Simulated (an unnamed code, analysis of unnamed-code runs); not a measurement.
## V_Al in SrAl2S4 (Cccm), charge 0

How does the lattice of SrAl2S4 (Cccm) respond to V_Al at charge 0, and which states lie at the filling edge? The model is a cell of 56 host atoms with 1 Al taken out.

Method: plane-wave PAW DFT, PBEsol; relaxation and single points of a defect supercell, in the unnamed code.

## Step 1: Starting point

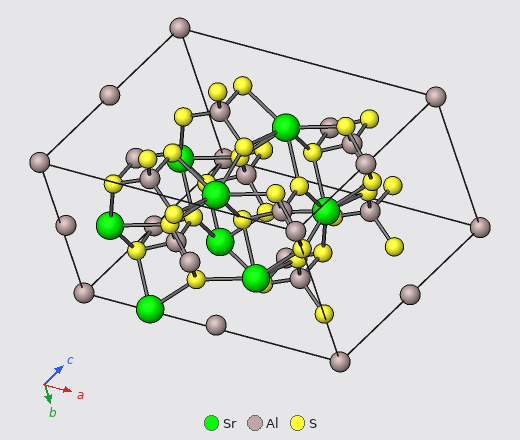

Start, viewed from a free direction; strontium green, aluminium light grey, sulfur yellow. Bonds to atoms that aren't drawn are left out. Some periodic images of atoms are drawn too.

The cell holds 55 atoms: 8 Sr, 15 Al and 32 S. Cell: a = 14.695 Å, b = 11.978 Å, c = 11.937 Å, α = 75.8°, β = 52.2°, γ = 52.0°. It derives from SrAl2S4 (space group Cccm). Nearest the centre at fractional (0.619, 0.381, 0.620): S30 at 2.25 Å, S47 at 2.27 Å, S53 at 2.27 Å, S27 at 2.29 Å, Al13 at 2.95 Å, Al14 at 2.98 Å, S25 at 3.71 Å, Sr4 at 3.76 Å.

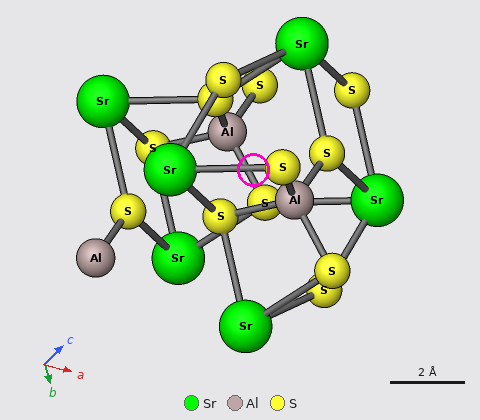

The atoms within 5 Å of the centre. A ring marks the centre wherever it is empty.

Known beforehand: the electronic dielectric constant, (5.15, 4.65, 4.64), and the static one, (9.32, 8.46, 7.92), from a response run on this crystal (DFPT, PBEsol) at that run's own cell.

The cell's shortest repeat is 11.8 Å.

The total moment is held at 1 μB.

## Step 2: Relaxation, PBEsol

Random displacements of about 0.05 Å break the site symmetry at the start, so that the relaxation can reach a distorted minimum if there is one. Forces are taken at the zone centre alone. The electron count is odd, so at least one spin is unpaired; this run locks the moment at 1 μB.

File q0_M1.relax_smeared/input.yaml:

```yaml
crystal:
  lattice:
    - [0.0, 10.36681709, 10.41477452]
    - [5.91708563, 0.0, 10.41477452]
    - [5.91708563, 10.36681709, 0.0]
  atoms:
    - { symbol: Sr, position: [0.375, 0.875, 0.125] }
    - { symbol: Sr, position: [0.375, 0.875, 0.625] }
    - { symbol: Sr, position: [0.875, 0.375, 0.125] }
    - { symbol: Sr, position: [0.875, 0.375, 0.625] }
    - { symbol: Sr, position: [0.125, 0.625, 0.375] }
    - { symbol: Sr, position: [0.125, 0.625, 0.875] }
    - { symbol: Sr, position: [0.625, 0.125, 0.375] }
    - { symbol: Sr, position: [0.625, 0.125, 0.875] }
    - { symbol: Al, position: [0.11860939, 0.88139061, 0.11981368] }
    - { symbol: Al, position: [0.11860939, 0.88139061, 0.61981368] }
    - { symbol: Al, position: [0.61860939, 0.38139061, 0.11981368] }
    - { symbol: Al, position: [0.38139061, 0.61860939, 0.38018632] }
    - { symbol: Al, position: [0.38139061, 0.61860939, 0.88018632] }
    - { symbol: Al, position: [0.88139061, 0.11860939, 0.38018632] }
    - { symbol: Al, position: [0.88139061, 0.11860939, 0.88018632] }
    - { symbol: Al, position: [0.36981368, 0.13018632, 0.36860939] }
    - { symbol: Al, position: [0.36981368, 0.13018632, 0.86860939] }
    - { symbol: Al, position: [0.86981368, 0.63018632, 0.36860939] }
    - { symbol: Al, position: [0.86981368, 0.63018632, 0.86860939] }
    - { symbol: Al, position: [0.13018632, 0.36981368, 0.13139061] }
    - { symbol: Al, position: [0.13018632, 0.36981368, 0.63139061] }
    - { symbol: Al, position: [0.63018632, 0.86981368, 0.13139061] }
    - { symbol: Al, position: [0.63018632, 0.86981368, 0.63139061] }
    - { symbol: S, position: [0.32363615, 0.67636385, 0.09106717] }
    - { symbol: S, position: [0.32363615, 0.67636385, 0.59106717] }
    - { symbol: S, position: [0.82363615, 0.17636385, 0.09106717] }
    - { symbol: S, position: [0.82363615, 0.17636385, 0.59106717] }
    - { symbol: S, position: [0.17636385, 0.82363615, 0.40893283] }
    - { symbol: S, position: [0.17636385, 0.82363615, 0.90893283] }
    - { symbol: S, position: [0.67636385, 0.32363615, 0.40893283] }
    - { symbol: S, position: [0.67636385, 0.32363615, 0.90893283] }
    - { symbol: S, position: [0.34106717, 0.15893283, 0.07363615] }
    - { symbol: S, position: [0.34106717, 0.15893283, 0.57363615] }
    - { symbol: S, position: [0.84106717, 0.65893283, 0.07363615] }
    - { symbol: S, position: [0.84106717, 0.65893283, 0.57363615] }
    - { symbol: S, position: [0.15893283, 0.34106717, 0.42636385] }
    - { symbol: S, position: [0.15893283, 0.34106717, 0.92636385] }
    - { symbol: S, position: [0.65893283, 0.84106717, 0.42636385] }
    - { symbol: S, position: [0.65893283, 0.84106717, 0.92636385] }
    - { symbol: S, position: [0.41743096, 0.91743096, 0.33256904] }
    - { symbol: S, position: [0.41743096, 0.91743096, 0.83256904] }
    - { symbol: S, position: [0.91743096, 0.41743096, 0.33256904] }
    - { symbol: S, position: [0.91743096, 0.41743096, 0.83256904] }
    - { symbol: S, position: [0.08256904, 0.08256904, 0.16743096] }
    - { symbol: S, position: [0.08256904, 0.08256904, 0.66743096] }
    - { symbol: S, position: [0.58256904, 0.58256904, 0.16743096] }
    - { symbol: S, position: [0.58256904, 0.58256904, 0.66743096] }
    - { symbol: S, position: [0.08256904, 0.58256904, 0.16743096] }
    - { symbol: S, position: [0.08256904, 0.58256904, 0.66743096] }
    - { symbol: S, position: [0.58256904, 0.08256904, 0.16743096] }
    - { symbol: S, position: [0.58256904, 0.08256904, 0.66743096] }
    - { symbol: S, position: [0.41743096, 0.41743096, 0.33256904] }
    - { symbol: S, position: [0.41743096, 0.41743096, 0.83256904] }
    - { symbol: S, position: [0.91743096, 0.91743096, 0.33256904] }
    - { symbol: S, position: [0.91743096, 0.91743096, 0.83256904] }
  host:
    repeats: [1, 1, 1]
    atoms:
      - { symbol: Sr, position: [0.375, 0.875, 0.125] }
      - { symbol: Sr, position: [0.375, 0.875, 0.625] }
      # ... 54 more atoms of the perfect host
basis:
  ecutwfc: 420
  xc_grid: 2
hamiltonian:
  xc: pbesol
kpoints:
  mp_grid: { grid: [1, 1, 1] }
magnetization:
  spin_polarized: true
  initial_magnetization: 1
  spin_locking: { lock_magnetization: hard }
scf:
  occupations: { method: fermi_dirac, width: 0.01 }
  max_iter: 60
output:
  forces: true
  charged_corrections:
    epsilon: [5.15, 4.65, 4.64]
    static_epsilon: [9.32, 8.46, 7.92]
    defect_position: [0.619155, 0.380845, 0.62021]
relax:
  f_tol: 0.01
  max_steps: 80
  random_displacement: { amplitude: 0.05, seed: 4404 }
checkpoint:
  write: "../q0_M1.relax_smeared.run"
  compress: false
  write_wavefunctions: true
  write_every: 100000
```

Launch:

```bash
$ dft run input.yaml --threads 4 --pin off --max-ram 7536MiB --backend cpu --events-out ev --progress --plain --runs-dir out
```

Numbers of over 12 decimals in the logs are rounded to 6 here.

Log:

```text
[... repeated set-up lines and file paths are left out, and long positions are rounded to six places ...]
Engine: dft, aarch64-unknown-linux-gnu
Pseudopotentials: kind: paw
Pseudopotential: Sr, paw, valence charge 10, recommended cutoff 420 eV (normal), Sr.paw
Pseudopotential: Al, paw, valence charge 3, recommended cutoff 420 eV (normal), Al.paw
Pseudopotential: S, paw, valence charge 6, recommended cutoff 420 eV (normal), S.paw
Functional definition: PBEsol
  exchange = pbesol_x
  correlation = pbesol_c
Crystal: 55 atoms, lattice volume = 1277.713 Å³
Basis set: ecut = 420 eV, 24919 PW (Γ), exchange–correlation on 200×162×160 points (8 copies of the dense FFT grid, shifted against one another)
Bands: 214, of which v1, the nominal top of the filled ones, is band 159 counted from 1 (158 counted from 0)
Symmetry: 1 space group operations
k-points: 1
Non-local potential: Sr, projectors of the file, l = 0: 3, l = 1: 2, l = 2: 2
Non-local potential: Al, projectors of the file, l = 0: 2, l = 1: 2, l = 2: 1
Non-local potential: S, projectors of the file, l = 0: 2, l = 1: 2, l = 2: 2
PAW form: soft (Blöchl's): semilocal exchange-correlation on the pseudo side does not see the compensation charge
PAW frozen core: Sr, regenerated for the run's functional, and the local potential with it (the file was generated under x = pbe(κ = 0.804, μ = 0.219515), c = pbe(β = 0.066725))
PAW frozen core: Al, regenerated for the run's functional, and the local potential with it (the file was generated under x = pbe(κ = 0.804, μ = 0.219515), c = pbe(β = 0.066725))
PAW frozen core: S, regenerated for the run's functional, and the local potential with it (the file was generated under x = pbe(κ = 0.804, μ = 0.219515), c = pbe(β = 0.066725))
PAW one-centre angular grid: Sr, 110 points (default); XC on 64 Gauss nodes
PAW one-centre angular grid: Al, 110 points (default); XC on 64 Gauss nodes
PAW one-centre angular grid: S, 110 points (default); XC on 64 Gauss nodes
Initial density: superposition of atomic densities (chi_scale 0.1, normalization cell, long waves kept (reshape's long-wave potential 0.06 eV rms))
Starting moments: Σ|m| = 1 μB on 55 of 55 sites
Initial wavefunctions: pseudopotential atomic-orbital guess
Functional: x = pbesol(κ = 0.804, μ = 0.123457), c = pbesol(β = 0.046)
SCF iter   1: F=—  HF=-64209.110866 eV  |F-HF|=—  |Δ(HF+E_count)|=         —  Δρ=1.96e-2 (↑1.88e-2 ↓1.96e-2)  dr2=3.27e1  dr2_m=8.70e-2  M=1.000 μB ∫|m|=1.020 μB  β_m=0.30  ethr=3.10e-3  ⟨swp⟩=9.5  Hψ=2563  notcnv=0  defer=5
preconditioner: auto → Resta (q_TF=auto, 2.163 Å⁻¹)  ε∞=4.3  [insulator: Δε(μ)=0.089 eV  Ē_g=9.138 eV  σ=0.010 eV  W_gap=0.98  n_scr=192 (ndim 8)  ℏωp=16.5 eV  f_vac=0.000  D(μ)=2.23/eV (n_scr^D=0)  ε∞_Penn≈4.3]
spin=Collinear: Resta preconditioning applied to the charge; magnetization (m = ρ↑ − ρ↓) channel mixes plain (no charge-response kernel on spin).
SCF iter   2: F=—  HF=-64203.388074 eV  |F-HF|=—  |Δ(HF+E_count)|=    5.72e0  Δρ=1.43e-2 (↑1.41e-2 ↓1.43e-2)  dr2=1.88e1  dr2_m=7.76e-2  M=1.000 μB ∫|m|=1.036 μB  β_m=0.55  ethr=3.10e-3  ⟨swp⟩=4.0  Hψ=821  notcnv=0  defer=96
SCF iter   3: F=—  HF=-64200.316970 eV  |F-HF|=—  |Δ(HF+E_count)|=    3.07e0  Δρ=1.17e-2 (↑1.08e-2 ↓1.17e-2)  dr2=1.87e1  dr2_m=4.04e-2  M=1.000 μB ∫|m|=1.068 μB  β_m=0.54  ethr=3.10e-3  ⟨swp⟩=3.0  Hψ=634  notcnv=0  defer=96
SCF iter   4: F=—  HF=-64197.985077 eV  |F-HF|=—  |Δ(HF+E_count)|=    2.33e0  Δρ=6.93e-3 (↑6.93e-3 ↓5.62e-3)  dr2=4.49e0  dr2_m=5.11e-2  M=1.000 μB ∫|m|=1.298 μB  β_m=0.58  ethr=3.10e-3  ⟨swp⟩=3.5  Hψ=664  notcnv=0  defer=102
SCF iter   5: F=—  HF=-64197.519181 eV  |F-HF|=—  |Δ(HF+E_count)|=   4.66e-1  Δρ=5.38e-3 (↑5.38e-3 ↓3.86e-3)  dr2=2.10e0  dr2_m=6.17e-2  M=1.000 μB ∫|m|=1.485 μB  β_m=0.70  ethr=1.42e-3  ⟨swp⟩=2.0  Hψ=352  notcnv=0  defer=102
SCF iter   6: F=—  HF=-64197.600392 eV  |F-HF|=—  |Δ(HF+E_count)|=   8.12e-2  Δρ=4.94e-3 (↑4.94e-3 ↓3.56e-3)  dr2=2.39e0  dr2_m=1.91e-2  M=1.000 μB ∫|m|=1.578 μB  β_m=0.60  ethr=6.62e-4  ⟨swp⟩=3.0  Hψ=628  notcnv=0  defer=102
SCF iter   7: F=—  HF=-64197.519390 eV  |F-HF|=—  |Δ(HF+E_count)|=   8.10e-2  Δρ=2.59e-3 (↑2.59e-3 ↓1.63e-3)  dr2=4.37e-1  dr2_m=1.61e-2  M=1.000 μB ∫|m|=1.744 μB  β_m=0.55  ethr=6.62e-4  ⟨swp⟩=2.0  Hψ=420  notcnv=0  defer=101
SCF iter   8: F=—  HF=-64197.518243 eV  |F-HF|=—  |Δ(HF+E_count)|=   1.15e-3  Δρ=1.26e-3 (↑1.26e-3 ↓1.08e-3)  dr2=8.26e-2  dr2_m=8.56e-3  M=1.000 μB ∫|m|=1.821 μB  β_m=0.60  ethr=1.38e-4  ⟨swp⟩=3.0  Hψ=422  notcnv=0  defer=100
SCF iter   9: F=—  HF=-64197.530356 eV  |F-HF|=—  |Δ(HF+E_count)|=   1.21e-2  Δρ=7.19e-4 (↑7.00e-4 ↓7.19e-4)  dr2=1.26e-2  dr2_m=4.74e-3  M=1.000 μB ∫|m|=1.991 μB  β_m=0.80  ethr=2.61e-5  ⟨swp⟩=3.0  Hψ=542  notcnv=0  defer=100
SCF iter  10: F=—  HF=-64197.543086 eV  |F-HF|=—  |Δ(HF+E_count)|=   1.27e-2  Δρ=6.47e-4 (↑6.47e-4 ↓4.39e-4)  dr2=1.77e-2  dr2_m=1.89e-3  M=1.000 μB ∫|m|=2.168 μB  β_m=0.81  ethr=3.96e-6  ⟨swp⟩=3.0  Hψ=581  notcnv=0  defer=100
SCF iter  11: F=—  HF=-64197.546646 eV  |F-HF|=—  |Δ(HF+E_count)|=   3.56e-3  Δρ=1.17e-3 (↑1.17e-3 ↓1.96e-4)  dr2=4.73e-2  dr2_m=4.48e-3  M=1.000 μB ∫|m|=2.262 μB  β_m=0.91  ethr=3.96e-6  ⟨swp⟩=3.0  Hψ=566  notcnv=0  defer=100  recentre
SCF iter  12: F=—  HF=-64197.552069 eV  |F-HF|=—  |Δ(HF+E_count)|=   5.42e-3  Δρ=1.62e-3 (↑1.62e-3 ↓1.60e-4)  dr2=8.19e-2  dr2_m=8.89e-3  M=1.000 μB ∫|m|=2.329 μB  β_m=0.53  ethr=3.96e-6  ⟨swp⟩=2.5  Hψ=654  notcnv=0  defer=100
SCF iter  13: F=-64197.522467 eV  HF=-64197.567211 eV  |F-HF|=4.47e-2  |Δ(HF+E_count)|=   1.51e-2  Δρ=1.69e-3 (↑1.69e-3 ↓4.18e-4)  dr2=6.90e-2  dr2_m=1.19e-2  M=1.000 μB ∫|m|=2.459 μB  β_m=0.57  ethr=3.96e-6  ⟨swp⟩=2.5  Hψ=574  notcnv=0  defer=100
SCF iter  14: F=-64197.579082 eV  HF=-64197.590676 eV  |F-HF|=1.16e-2  |Δ(HF+E_count)|=   2.35e-2  Δρ=1.20e-3 (↑1.20e-3 ↓6.48e-4)  dr2=2.69e-2  dr2_m=8.49e-3  M=1.000 μB ∫|m|=2.597 μB  β_m=0.99  ethr=3.96e-6  ⟨swp⟩=3.0  Hψ=591  notcnv=0  defer=100
SCF iter  15: F=-64197.538862 eV  HF=-64197.582873 eV  |F-HF|=4.40e-2  |Δ(HF+E_count)|=   7.80e-3  Δρ=1.66e-3 (↑1.66e-3 ↓6.22e-4)  dr2=6.91e-2  dr2_m=1.29e-2  M=1.000 μB ∫|m|=2.500 μB  β_m=0.45  ethr=3.96e-6  ⟨swp⟩=3.0  Hψ=578  notcnv=0  defer=100  recentre
SCF iter  16: F=-64197.602034 eV  HF=-64197.615519 eV  |F-HF|=1.35e-2  |Δ(HF+E_count)|=   3.26e-2  Δρ=5.33e-4 (↑2.45e-4 ↓5.33e-4)  dr2=1.68e-2  dr2_m=6.96e-4  M=1.000 μB ∫|m|=2.668 μB  β_m=0.61  ethr=3.96e-6  ⟨swp⟩=3.5  Hψ=799  notcnv=0  defer=100
[...]
relax step  15: F+E_penalty+E_count = -64199.22413362 eV  Δ(F+E_penalty+E_count) = -1.818e-2 eV  max|allowed force component| = 2.086e-1 eV/Å  Δτ_max = 0.1697 Å  (7 SCF iters, dr2 threshold 5.71e-6 eV, accepted)
relax step  16: F+E_penalty+E_count = -64199.23274867 eV  Δ(F+E_penalty+E_count) = -8.615e-3 eV  max|allowed force component| = 4.797e-2 eV/Å  Δτ_max = 0.0517 Å  (6 SCF iters, dr2 threshold 2.07e-5 eV, accepted)
relax step  17: F+E_penalty+E_count = -64199.23349696 eV  Δ(F+E_penalty+E_count) = -7.483e-4 eV  max|allowed force component| = 1.651e-2 eV/Å  Δτ_max = 0.0064 Å  (7 SCF iters, dr2 threshold 1.44e-7 eV, accepted)
relax step  18: F+E_penalty+E_count = -64199.23430182 eV  Δ(F+E_penalty+E_count) = -8.049e-4 eV  max|allowed force component| = 2.104e-2 eV/Å  Δτ_max = 0.0552 Å  (8 SCF iters, accepted)
relax step  19: F+E_penalty+E_count = -64199.23501319 eV  Δ(F+E_penalty+E_count) = -7.114e-4 eV  max|allowed force component| = 1.690e-2 eV/Å  Δτ_max = 0.0448 Å  (8 SCF iters, accepted)
relax step  20: F+E_penalty+E_count = -64199.23531538 eV  Δ(F+E_penalty+E_count) = -3.022e-4 eV  max|allowed force component| = 2.481e-2 eV/Å  Δτ_max = 0.0614 Å  (8 SCF iters, dr2 threshold 1.84e-7 eV, accepted)
relax step  21: F+E_penalty+E_count = -64199.23556551 eV  Δ(F+E_penalty+E_count) = -2.501e-4 eV  max|allowed force component| = 2.096e-2 eV/Å  Δτ_max = 0.0130 Å  (7 SCF iters, dr2 threshold 3.97e-7 eV, accepted)
relax step  22: F+E_penalty+E_count = -64199.23564585 eV  Δ(F+E_penalty+E_count) = -8.034e-5 eV  max|allowed force component| = 1.237e-2 eV/Å  Δτ_max = 0.0131 Å  (7 SCF iters, dr2 threshold 3.13e-7 eV, accepted)
relax step  23: F+E_penalty+E_count = -64199.23567844 eV  Δ(F+E_penalty+E_count) = -3.259e-5 eV  max|allowed force component| = 1.183e-2 eV/Å  Δτ_max = 0.0136 Å  (7 SCF iters, accepted)
SCF iter   1: F=—  HF=-64199.234538 eV  |F-HF|=—  |Δ(HF+E_count)|=         —  Δρ=1.90e-5 (↑1.76e-5 ↓1.90e-5)  dr2=1.35e-5  dr2_m=4.04e-7  M=1.000 μB ∫|m|=1.101 μB  β_m=0.30  ethr=5.96e-8  ⟨swp⟩=4.0  Hψ=964  notcnv=0  defer=102
SCF iter   2: F=—  HF=-64199.235693 eV  |F-HF|=—  |Δ(HF+E_count)|=   1.16e-3  Δρ=1.34e-5 (↑1.24e-5 ↓1.34e-5)  dr2=6.32e-6  dr2_m=2.14e-7  M=1.000 μB ∫|m|=1.101 μB  β_m=0.63  ethr=4.25e-9  ⟨swp⟩=2.0  Hψ=496  notcnv=0  defer=102
SCF iter   3: F=—  HF=-64199.235692 eV  |F-HF|=—  |Δ(HF+E_count)|=   1.07e-6  Δρ=4.78e-6 (↑1.88e-6 ↓4.78e-6)  dr2=1.02e-6  dr2_m=5.43e-8  M=1.000 μB ∫|m|=1.101 μB  β_m=0.59  ethr=1.99e-9  ⟨swp⟩=2.0  Hψ=627  notcnv=0  defer=102
SCF iter   4: F=—  HF=-64199.235692 eV  |F-HF|=—  |Δ(HF+E_count)|=   4.90e-8  Δρ=2.28e-6 (↑1.13e-6 ↓2.28e-6)  dr2=2.64e-7  dr2_m=1.02e-8  M=1.000 μB ∫|m|=1.101 μB  β_m=0.57  ethr=3.21e-10  ⟨swp⟩=2.0  Hψ=521  notcnv=0  defer=102
iter 5 did not close the SCF: its close was put off for a magnetic moment that had not settled (scf_convergence_deferred on its scf_iter line)
SCF iter   5: F=-64199.235692 eV  HF=-64199.235692 eV  |F-HF|=4.90e-9  |Δ(HF+E_count)|=   1.27e-8  Δρ=5.86e-7 (↑4.40e-7 ↓5.86e-7)  dr2=1.92e-8  dr2_m=5.48e-10  M=1.000 μB ∫|m|=1.101 μB  β_m=0.65  ethr=3.15e-11  ⟨swp⟩=3.5  Hψ=1069  notcnv=0
SCF iter   6: F=-64199.235692 eV  HF=-64199.235692 eV  |F-HF|=5.31e-10  |Δ(HF+E_count)|=   2.60e-9  Δρ=1.40e-7 (↑1.34e-7 ↓1.40e-7)  dr2=1.50e-9  dr2_m=1.99e-11  M=1.000 μB ∫|m|=1.101 μB  ethr=6.05e-12  ⟨swp⟩=1.0  Hψ=957  notcnv=0
SCF 24 converged in 6 iterations: F = -64199.235692 eV  dr2 = 1.50e-9
relax step  24: F+E_penalty+E_count = -64199.23569202 eV  Δ(F+E_penalty+E_count) = -1.358e-5 eV  max|allowed force component| = 8.282e-3 eV/Å  Δτ_max = 0.0013 Å  (6 SCF iters, accepted)
NSCF: frozen V_eff on 1 k-points
the band table was solved once a step of the walk had ended and its energy, with any forces and stress, was formed, with the checks that follow a solve (2076 applications of the Hamiltonian). They found nothing against the state; [...]
SCF converged after 6 iterations
Stability checked in part: among states of this total moment the steps that led to this state did not find it unstable. No probe was made; neither looks for a lower state of another moment (fixed_total_moment; see scf.lower_state_search)
Magnetization: 1.0000 μB (159.0000 up, 158.0000 down)
Absolute magnetization: 1.0998 μB (∫|ρ↑−ρ↓|, with the PAW one-centre terms)
Spin contamination: 0.0025 ħ² per cell (⟨S²⟩ above its minimum at these occupations)
Per-site moments (μB) at R_I (Å): [(0.000145056, 1.265170), (0.000439487, 1.241232), (0.00219004, 1.244260), [... 52 left out ...]
Free energy (F): -64199.235692 eV
Harris-Foulkes:  -64199.235692 eV  (|F-HF|=5.31e-10)
Internal energy: -64199.235692 eV  (E = F + TS)
E sigma→0 (E₀):  -64199.235692 eV
Fermi energy:    4.833642 (↑ 5.748814, ↓ 4.833636) eV
--- Per-component energies (eV) ---
  E_band       = -1030.438182
  E_kinetic    = 5754.561593
  E_local      = -10405.725403  (includes V_loc(G=0)·N_el)
  E_nonlocal   = 2692.724410
  E_hartree    = 3012.361268
  E_xc         = -5057.861151
  E_vxc        = -4548.167172  (∫ρ·V_xc dr)
  E_paw        = -46672.555578  (= ΣΔE_a)
  E_vpaw       = -548.554204  (= ΣTr[D̂ρ^β])
  E_aug_tail   = 0.000002  (compensation charges beyond the density's cutoff)
  E_ewald      = -13526.085075
  E_core_change = 3.344242  (= ΣΔE_core)
  E_smearing   = -0.000000  (= −TS)
  E_closure    = -0.000000  (closes the sum)
  Σ components = -64199.235692   (vs F -64199.235692, Δ=0.00e0)
--- Forces (eV/Å), atoms counted from 1 ---
  atom   1  Sr     0.00008353    -0.00047179    -0.00014305
  atom   2  Sr     0.00042670    -0.00067341     0.00025723
  [... 1 atom left out ...]
  atom   4  Sr    -0.00008889     0.00032240    -0.00037936
  [... 3 atoms left out ...]
  atom   8  Sr    -0.00012239     0.00010973    -0.00005614
  [... 4 atoms left out ...]
  atom  13  Al     0.00203965    -0.00049435     0.00017593
  atom  14  Al    -0.00022738    -0.00087058    -0.00017473
  [... 10 atoms left out ...]
  atom  25  S     -0.00146041     0.00200126     0.00019230
  [... 1 atom left out ...]
  atom  27  S     -0.00005945     0.00147149     0.00005010
  [... 2 atoms left out ...]
  atom  30  S     -0.00025844    -0.00092117     0.00002933
  [... 11 atoms left out ...]
  atom  42  S     -0.00018491     0.00014244     0.00022429
  [... 4 atoms left out ...]
  atom  47  S     -0.00151193    -0.00022139    -0.00828162
  [... 5 atoms left out ...]
  atom  53  S     -0.00056526     0.00076911     0.00768895
  [... 2 atoms left out ...]
  max |Σ_I F_I| component: 2.16e-5 eV/Å
--- Band table (eV) ---
  k-point 0 ↑: bands = ["-29.3861", "-29.3835", "-29.2292", "-29.2280", [... 206 left out ...] "10.4340", "10.4559", "10.5026", "10.5487"]
  k-point 0 ↓: bands = ["-29.3857", "-29.3831", "-29.2292", "-29.2280", [... 206 left out ...] "10.4414", "10.4592", "10.5070", "10.5620"]
--- Relaxed structure (24 steps of the walk, 24 accepted, 0 SCFs on fresh bases) ---
  F+E_penalty+E_count = -64199.23569202 eV   max|allowed force component| = 8.282e-3 eV/Å
  atoms:
    - { symbol: Sr, position: [0.375429, 0.876708, 0.127044] }
    - { symbol: Sr, position: [0.371027, 0.875431, 0.624987] }
    [... 1 atom left out ...]
    - { symbol: Sr, position: [0.872954, 0.365646, 0.622418] }
    [... 3 atoms left out ...]
    - { symbol: Sr, position: [0.634302, 0.126823, 0.861102] }
    [... 4 atoms left out ...]
    - { symbol: Al, position: [0.363772, 0.636111, 0.895679] }
    - { symbol: Al, position: [0.882176, 0.117639, 0.385608] }
    [... 10 atoms left out ...]
    - { symbol: S, position: [0.314419, 0.685365, 0.596391] }
    [... 1 atom left out ...]
    - { symbol: S, position: [0.847020, 0.152828, 0.585087] }
    [... 2 atoms left out ...]
    - { symbol: S, position: [0.687667, 0.312067, 0.403052] }
    [... 11 atoms left out ...]
    - { symbol: S, position: [0.917331, 0.419052, 0.331602] }
    [... 4 atoms left out ...]
    - { symbol: S, position: [0.570977, 0.533360, 0.669532] }
    [... 5 atoms left out ...]
    - { symbol: S, position: [0.467718, 0.428982, 0.772640] }
    [... 2 atoms left out ...]
```

Run time: 6 min. Hardware: 4 threads of Arm Neoverse V1, shared host; peak memory 2 GiB.

(Part 1 of 2 ends here.)

[Logs are printed without paths, hosts, clocks, repeated set-up lines and the standing remarks that a program may print on its own settings, such as how far it seeks lower states.]

[Hosts, paths, dates, database ids (printed as entryN), source tags and the programs' standing remarks are cut or masked in the printed files.]

[A defect's name tells the site on which it was built; relaxed atoms can leave that site.]

[For some hosts the program warned that the k-mesh of the response run may be too coarse for force constants and the static dielectric constant; such warnings are not shown here.]
